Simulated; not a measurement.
## Angle-resolved view of bilayer T-NiO2

Wanted: the bands by layer, the work function or ionisation potential, and valence spectra of bilayer T-NiO2.

Main program and level: unnamed code; DFT, LDA+U, plane-wave PAW, default files, scalar-relativistic.

### 1. The structure

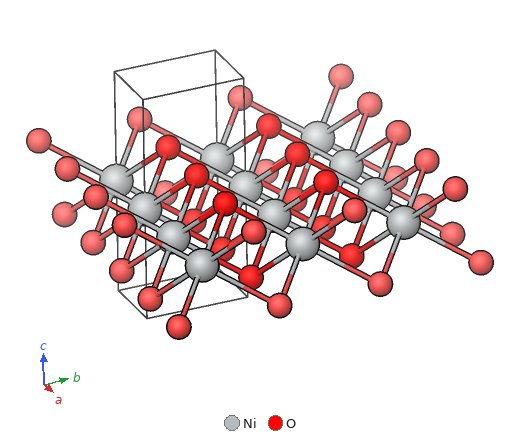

The cell as given, slightly off an axis (nickel light grey, oxygen red). 3×2×1 cells are drawn. Some periodic images of atoms are drawn too.

Coordinates:

```cif
data_structure
_symmetry_space_group_name_H-M 'P 1'
_symmetry_Int_Tables_number 1
_cell_length_a 2.7988
_cell_length_b 2.7988
_cell_length_c 4.6183
_cell_angle_alpha 90.000
_cell_angle_beta 90.000
_cell_angle_gamma 120.000
_cell_volume 31.33
loop_
_atom_site_label
_atom_site_type_symbol
_atom_site_fract_x
_atom_site_fract_y
_atom_site_fract_z
_atom_site_occupancy
Ni1 Ni 0.00000 0.00000 0.50000 1
O2 O 0.33333 0.66667 0.29396 1
O3 O 0.66667 0.33333 0.70604 1
```

### 2. The crystal that the slab is cut from

The crystal itself, as given and without relaxation, is the reference for what the surface changes.

input.yaml reads:

```yaml
crystal:
  lattice:
    - [2.798781865, 0.0, 0.0]
    - [-1.3993909325, 2.4238161948, 0.0]
    - [0.0, 0.0, 4.618273]
  atoms:
    - { symbol: Ni, position: [0.0, 0.0, 0.5], spin: 1.0 }
    - { symbol: O, position: [0.3333333333, 0.6666666667, 0.293961] }
    - { symbol: O, position: [0.6666666667, 0.3333333333, 0.706039] }
magnetization:
  spin_polarized: true
kpoints:
  mp_grid: { grid: [12, 12, 6] }
scf:
  occupations: { method: fermi_dirac, width: 0.02 }
  n_extra_bands: 12
hamiltonian:
  xc: lda
  pseudopotentials: { kind: paw }
  hubbard: [{ species: Ni, l: d, u_eff: 6.2 }]
output:
  forces: true
  stress: true
  efg: { contact_densities: true }
  dos:
    projected: true
    de: 0.05
    e_range: [-30, 12]
    nscf_kmesh: { grid: [18, 18, 10] }
```

Command:

```sh
$ dft run input.yaml --threads 4 --pin off --max-ram 12288MiB --backend cpu --events-out ev --progress --plain --runs-dir out
```

Numbers of over 12 decimals in the logs are rounded to 6 here.

What it wrote:

```text
Ni: projections on atomic orbitals take those of the free atom [Ne] 3s2 3p6 3d8 4s2, of charge +0.00 (hamiltonian.pseudopotentials.projection_atoms); the dataset's partial waves leave at most 1.6e-6 of an orbital's norm unspanned inside its sphere
O: projections on atomic orbitals take those of the free atom [He] 2s2 2p4, of charge +0.00 (hamiltonian.pseudopotentials.projection_atoms); the dataset's partial waves leave at most 1.9e-8 of an orbital's norm unspanned inside its sphere
scf.n_extra_bands = 12 over 15 filled bands (N_el = 30.0): the run solves 27 bands
Engine: dft, aarch64-unknown-linux-gnu
Pseudopotentials: kind: paw
Pseudopotential: Ni, paw, valence charge 18, recommended cutoff 420 eV (normal), Ni.paw
Pseudopotential: O, paw, valence charge 6, recommended cutoff 420 eV (normal), O.paw
Functional definition: SPW92
  exchange = slater_x
  correlation = pw_c
Crystal: 3 atoms, lattice volume = 31.329 Å³
Basis set: ecut = 420 eV, 603 PW (Γ)
Bands: 27, of which v1, the nominal top of the filled ones, is band 15 counted from 1 (14 counted from 0)
Symmetry: 12 space group operations
Space group: P-3m1 (ITA 164), of the structure as read, at distance tolerance 3.2e-5 Å
Magnetic group: BNS 164.85 (UNI 1315), of the structure as read, at distance tolerance 3.2e-5 Å
k-points: 100 of 864
Non-local potential: Ni, projectors of the file, l = 0: 3, l = 1: 2, l = 2: 3, l = 3: 1
Non-local potential: O, projectors of the file, l = 0: 2, l = 1: 2, l = 2: 1
PAW form: soft (Blöchl's): semilocal exchange-correlation on the pseudo side does not see the compensation charge
PAW frozen core: Ni, regenerated for the run's functional, and the local potential with it (the file was generated under x = pbe(κ = 0.804, μ = 0.219515), c = pbe(β = 0.066725))
PAW frozen core: O, regenerated for the run's functional, and the local potential with it (the file was generated under x = pbe(κ = 0.804, μ = 0.219515), c = pbe(β = 0.066725))
PAW one-centre angular grid: Ni, 590 points (default); XC on 64 Gauss nodes
PAW one-centre angular grid: O, 110 points (default); XC on 64 Gauss nodes
Initial density: superposition of atomic densities (chi_scale 0.1, normalization cell, long waves kept (reshape's long-wave potential 0.19 eV rms))
Starting moments: Σ|m| = 1 μB on 1 of 3 sites
Initial wavefunctions: pseudopotential atomic-orbital guess
Functional: x = slater, c = lda
SCF iter   1: F=—  HF=-6882.981374 eV  |F-HF|=—  |Δ(HF+E_count)|=         —  Δρ=2.68e-1 (↑1.44e-1 ↓2.68e-1)  dr2=4.50e1  dr2_m=1.36e0  M=0.123 μB ∫|m|=0.189 μB  β_m=0.30  ethr=3.10e-3  ⟨swp⟩=5.4  Hψ=23473  notcnv=0  defer=189
preconditioner: auto → none  [metal: Δε(μ)=0.010 eV  Ē_g=23.612 eV  σ=0.020 eV  W_gap=0.13  n_scr=8 (ndim 8)  ℏωp=31.1 eV  f_vac=0.147  D(μ)=1.64/eV (n_scr^D=22)  sad-step TF]
SCF iter   2: F=—  HF=-6877.419600 eV  |F-HF|=—  |Δ(HF+E_count)|=    5.56e0  Δρ=9.11e-2 (↑9.11e-2 ↓5.84e-2)  dr2=1.69e0  dr2_m=4.52e-1  M=0.000 μB ∫|m|=0.501 μB  β_m=0.30  ethr=3.10e-3  ⟨swp⟩=3.4  Hψ=13773  notcnv=0  defer=729
SCF iter   3: F=—  HF=-6877.197547 eV  |F-HF|=—  |Δ(HF+E_count)|=   2.22e-1  Δρ=5.11e-2 (↑5.11e-2 ↓3.91e-2)  dr2=3.94e-1  dr2_m=2.40e-1  M=0.000 μB ∫|m|=0.478 μB  β_m=0.30  ethr=3.10e-3  ⟨swp⟩=2.8  Hψ=10568  notcnv=0  defer=848
SCF iter   4: F=—  HF=-6877.331773 eV  |F-HF|=—  |Δ(HF+E_count)|=   1.34e-1  Δρ=2.55e-2 (↑2.55e-2 ↓2.26e-2)  dr2=3.44e-2  dr2_m=1.26e-1  M=0.000 μB ∫|m|=0.464 μB  β_m=0.30  ethr=1.31e-3  ⟨swp⟩=3.0  Hψ=11144  notcnv=0  defer=901
SCF iter   5: F=—  HF=-6877.530045 eV  |F-HF|=—  |Δ(HF+E_count)|=   1.98e-1  Δρ=2.83e-2 (↑2.83e-2 ↓1.11e-2)  dr2=1.75e-1  dr2_m=7.05e-2  M=0.000 μB ∫|m|=0.447 μB  β_m=0.30  ethr=1.15e-4  ⟨swp⟩=2.0  Hψ=8304  notcnv=0  defer=929
SCF iter   6: F=—  HF=-6877.621517 eV  |F-HF|=—  |Δ(HF+E_count)|=   9.15e-2  Δρ=1.64e-2 (↑8.40e-3 ↓1.64e-2)  dr2=3.16e-2  dr2_m=3.85e-2  M=0.000 μB ∫|m|=0.433 μB  β_m=0.30  ethr=1.15e-4  ⟨swp⟩=3.1  Hψ=9690  notcnv=0  defer=914
Mixer restart at iter 6: flushing history
spin-set hold released at iteration 6 (site moments contracting): the magnetisation degrees of freedom join the quasi-Newton model from the next iteration; the mixer history was flushed
SCF iter   7: F=—  HF=-6877.676371 eV  |F-HF|=—  |Δ(HF+E_count)|=   5.49e-2  Δρ=2.24e-2 (↑2.24e-2 ↓8.68e-3)  dr2=1.91e-1  dr2_m=2.42e-2  M=0.000 μB ∫|m|=0.417 μB  β_m=0.33  ethr=1.05e-4  ⟨swp⟩=2.8  Hψ=9845  notcnv=0  defer=913
SCF iter   8: F=—  HF=-6877.705189 eV  |F-HF|=—  |Δ(HF+E_count)|=   2.88e-2  Δρ=2.03e-2 (↑8.77e-3 ↓2.03e-2)  dr2=1.82e-1  dr2_m=1.42e-2  M=0.000 μB ∫|m|=0.406 μB  β_m=0.09  ethr=1.05e-4  ⟨swp⟩=3.0  Hψ=10183  notcnv=0  defer=913
SCF iter   9: F=—  HF=-6877.698689 eV  |F-HF|=—  |Δ(HF+E_count)|=   6.50e-3  Δρ=6.00e-3 (↑4.91e-3 ↓6.00e-3)  dr2=5.15e-4  dr2_m=8.12e-3  M=0.000 μB ∫|m|=0.392 μB  β_m=0.49  ethr=1.05e-4  ⟨swp⟩=2.0  Hψ=8433  notcnv=0  defer=913
[...]
SCF iter  13: F=—  HF=-6877.717069 eV  |F-HF|=—  |Δ(HF+E_count)|=   2.61e-3  Δρ=4.85e-4 (↑3.77e-4 ↓4.85e-4)  dr2=6.85e-6  dr2_m=4.86e-5  M=0.000 μB ∫|m|=0.069 μB  β_m=0.64  ethr=3.66e-7  ⟨swp⟩=2.7  Hψ=9430  notcnv=0  defer=913
SCF iter  14: F=—  HF=-6877.717275 eV  |F-HF|=—  |Δ(HF+E_count)|=   2.07e-4  Δρ=1.67e-4 (↑1.43e-4 ↓1.67e-4)  dr2=3.87e-6  dr2_m=5.54e-6  M=0.000 μB ∫|m|=0.012 μB  β_m=0.82  ethr=2.28e-8  ⟨swp⟩=2.2  Hψ=9942  notcnv=0  defer=913
SCF iter  15: F=—  HF=-6877.717291 eV  |F-HF|=—  |Δ(HF+E_count)|=   1.60e-5  Δρ=6.38e-5 (↑6.38e-5 ↓5.86e-5)  dr2=1.25e-6  dr2_m=7.24e-7  M=0.000 μB ∫|m|=0.001 μB  β_m=0.91  ethr=1.29e-8  ⟨swp⟩=2.1  Hψ=6984  notcnv=0  defer=913
SCF iter  16: F=—  HF=-6877.717293 eV  |F-HF|=—  |Δ(HF+E_count)|=   1.61e-6  Δρ=2.88e-5 (↑2.65e-5 ↓2.88e-5)  dr2=4.44e-7  dr2_m=1.37e-7  M=0.000 μB ∫|m|=0.001 μB  β_m=0.91  ethr=4.18e-9  ⟨swp⟩=2.0  Hψ=6409  notcnv=0  defer=913
SCF iter  17: F=—  HF=-6877.717293 eV  |F-HF|=—  |Δ(HF+E_count)|=   2.16e-7  Δρ=2.35e-5 (↑2.35e-5 ↓1.83e-5)  dr2=3.42e-7  dr2_m=1.14e-8  M=0.000 μB ∫|m|=0.000 μB  β_m=0.89  ethr=1.48e-9  ⟨swp⟩=2.0  Hψ=6399  notcnv=0  defer=913
iter 18 did not close the SCF: its close was put off for a magnetic moment that had not settled (scf_convergence_deferred on its scf_iter line)
SCF iter  18: F=-6877.717293 eV  HF=-6877.717293 eV  |F-HF|=2.03e-8  |Δ(HF+E_count)|=   1.70e-8  Δρ=4.99e-6 (↑4.99e-6 ↓4.96e-6)  dr2=2.42e-8  dr2_m=1.11e-10  M=0.000 μB ∫|m|=0.000 μB  β_m=0.92  ethr=3.33e-10  ⟨swp⟩=9.0  Hψ=25779  notcnv=0
iter 19 did not close the SCF: its close was put off for a magnetic moment that had not settled (scf_convergence_deferred on its scf_iter line)
SCF iter  19: F=-6877.717293 eV  HF=-6877.717293 eV  |F-HF|=2.76e-9  |Δ(HF+E_count)|=   1.77e-9  Δρ=2.05e-6 (↑2.05e-6 ↓1.38e-6)  dr2=3.10e-9  dr2_m=4.08e-11  M=0.000 μB ∫|m|=0.000 μB  β_m=0.77  ethr=8.08e-11  ⟨swp⟩=2.0  Hψ=13662  notcnv=0
SCF iter  20: F=-6877.717293 eV  HF=-6877.717293 eV  |F-HF|=2.82e-11  |Δ(HF+E_count)|=  1.68e-10  Δρ=3.11e-7 (↑9.95e-8 ↓3.11e-7)  dr2=3.03e-11  dr2_m=5.02e-12  M=0.000 μB ∫|m|=0.000 μB  ethr=1.03e-11  ⟨swp⟩=1.1  Hψ=10821  notcnv=0
SCF 1 converged in 20 iterations: F = -6877.717293 eV  dr2 = 3.03e-11
  greatest PAW one-centre occupation: 1.001 electrons in one spin orbital (limit 2), on the Ni atom at site 0 (counted from 0), in its partial waves of l = 1
WARN: the starting moments were not kept: the SCF closed with an absolute magnetisation of 2.5e-5 μB, where they sum to 1 μB in size (1 site). That is at most 0.1 of that sum. Measured as dr2_m measures the in/out step, that magnetisation stands 5.6e-10 eV from none, at or under the dr2_threshold of 1.0e-7 eV: it is no larger than a step whose dr2_m would equal this threshold. The system may hold no moment; this SCF  [...]
NSCF: frozen V_eff on 330 k-points
SCF converged after 20 iterations
Magnetization: 0.0000 μB (15.0000 up, 15.0000 down)
Absolute magnetization: 0.0000 μB (∫|ρ↑−ρ↓|, with the PAW one-centre terms)
Spin contamination: 0.0000 ħ² per cell (⟨S²⟩ above its minimum at these occupations)
Per-site moments (μB) at R_I (Å): [(1.1987309864241956e-5, 0.773533), (-5.57828187100423e-6, 0.773533), (-5.578281870985916e-6, 0.773533)]
Free energy (F): -6877.717293 eV
Harris-Foulkes:  -6877.717293 eV  (|F-HF|=2.82e-11)
Internal energy: -6877.717293 eV  (E = F + TS)
E sigma→0 (E₀):  -6877.717293 eV
Fermi energy:    7.020405 eV
--- Per-component energies (eV) ---
  E_band       = -524.149992
  E_kinetic    = 621.707982
  E_local      = -6066.888086  (includes V_loc(G=0)·N_el)
  E_nonlocal   = 730.805147
  E_hartree    = 2541.569570
  E_xc         = -227.573472
  E_vxc        = -293.308193  (∫ρ·V_xc dr)
  E_hubbard    = 3.168969  (on-site DFT+U / exact-exchange correction)
  E_vhub       = -19.160683  (the Hubbard potential's part of the band-sum identity)
  E_paw        = -1846.805526  (= ΣΔE_a)
  E_vpaw       = -580.449645  (= ΣTr[D̂ρ^β])
  E_aug_tail   = 0.004732  (compensation charges beyond the density's cutoff)
  E_ewald      = -2634.334574
  E_core_change = 0.627963  (= ΣΔE_core)
  E_smearing   = -0.000000  (= −TS)
  E_closure    = 0.000000  (closes the sum)
  Σ components = -6877.717293   (vs F -6877.717293, Δ=0.00e0)
--- Forces (eV/Å), atoms counted from 1 ---
  atom   1  Ni     0.00000000     0.00000000     0.00000000
  atom   2  O      0.00000000     0.00000000     0.67120731
  atom   3  O     -0.00000000     0.00000000    -0.67120731
  max |Σ_I F_I| component: 0.00e0 eV/Å
--- Stress (GPa, compression-positive) ---
      -11.548985       0.000000      -0.000000
        0.000000     -11.548985       0.000000
       -0.000000       0.000000      -8.067013
  P = ⅓ Tr σ = -10.3883 GPa (-103.883 kbar)
--- PAW observables at the nuclei: V_zz in 10²¹ V/m², potentials from the cell's mean, atoms counted from 1 ---
  atom   1  Ni V_zz =    -2.860754   η = 0.0000   by run symmetry: allowed
            electrostatic potential = -3564.149370 V   contact ρ = 129699.443336 e/Å³   contact ρ_s (e/Å³): all electrons +0.000006, valence +0.000043
  atom   2  O  V_zz =    -3.607101   η = 0.0000   by run symmetry: allowed
            electrostatic potential = -620.878015 V   contact ρ = 2128.987767 e/Å³   contact ρ_s (e/Å³): all electrons +0.000010, valence -0.000001
  atom   3  O  V_zz =    -3.607101   η = 0.0000   by run symmetry: allowed
            electrostatic potential = -620.878015 V   contact ρ = 2128.987767 e/Å³   contact ρ_s (e/Å³): all electrons +0.000010, valence -0.000001
--- Band table (eV; the first three rows and the last of 200) ---
  k-point 0 ↑: bands = [... 11 lower, 5.0509, 5.7934, 5.7934, 6.1201, 8.9651, 8.9651, 14.3785, 17.8043, ... 8 higher]
  k-point 1 ↑: bands = [... 11 lower, 5.0072, 5.7832, 5.7832, 5.9696, 8.9755, 8.9755, 14.7113, 17.7170, ... 8 higher]
  k-point 2 ↑: bands = [... 11 lower, 4.8709, 5.7188, 5.7649, 5.7649, 8.9972, 8.9972, 15.5511, 17.3409, ... 8 higher]
  k-point 99 ↓: bands = [... 11 lower, 3.0468, 3.8510, 4.7566, 4.7566, 8.4170, 8.4170, 20.1583, 21.4820, ... 8 higher]
Occupation matrices written to <dir>
```

Run time: 9.2 s. Hardware: 4 threads of Arm Neoverse V2, shared host; peak memory 0.55 GiB.

Numbers from this step:

```
free energy                                    : -6877.7173 eV
Fermi energy                                   : 7.020 eV
symmetry operations                            : 12
pressure                                       : -10.39 GPa
gap on the k-mesh                              : 1.345 eV
zero of energy                                 : valence-band maximum
share of occupied states in no projected shell : 0.005 of the occupied states in the window
```

The spectra weight each projected shell by its atomic cross section (Dirac–Hartree–Slater) and angular factor, for unpolarised light with the analyser at 54.7° from the beam. Broadening, on top of any smearing of the DOS itself: a Gaussian of 0.45 eV and a Lorentzian of 0.05 eV plus 0.05 times the binding energy (full widths), Fermi edge at 77 K. Curves are cut 10 eV under the photon energy, above any shell that the free atom's threshold puts out of reach, or at the lower edge of the window: 11.2 eV at 21.2 eV, 20.3 eV at 40.8 eV, 20.3 eV at 1486.7 eV, 20.3 eV at 5950 eV and 20.3 eV at 8047.8 eV. Dipole terms alone, which is rough above 3 keV; no background, satellites or final-state effects.

How the area divides among the shells (%):

| shell | 21.2 eV | 40.8 eV | 1486.7 eV | 5950 eV | 8047.8 eV |
| --- | --- | --- | --- | --- | --- |
| Ni 4s | 0.0 | 0.1 | 1.7 | 8.6 | 11.3 |
| Ni 3d | 15.3 | 35.1 | 57.1 | 24.0 | 17.7 |
| O 2s | 0.0 | 5.9 | 35.0 | 64.3 | 68.5 |
| O 2p | 84.7 | 58.9 | 5.9 | 2.8 | 2.2 |

The starting moments died away, so the state found is non-magnetic.

[end of part 1 of 4]

[Logs are printed without paths, hosts, clocks, repeated set-up lines and the standing remarks that a program may print on its own settings, such as how far it seeks lower states.]

[Hosts, paths, dates, database ids (printed as entryN), source tags and the programs' standing remarks are cut or masked in the printed files.]

[Maps of the electrostatic potential energy from the program leave out the sawtooth potential of an applied field or a dipole correction, so their vacuum need not be flat; work functions include it.]
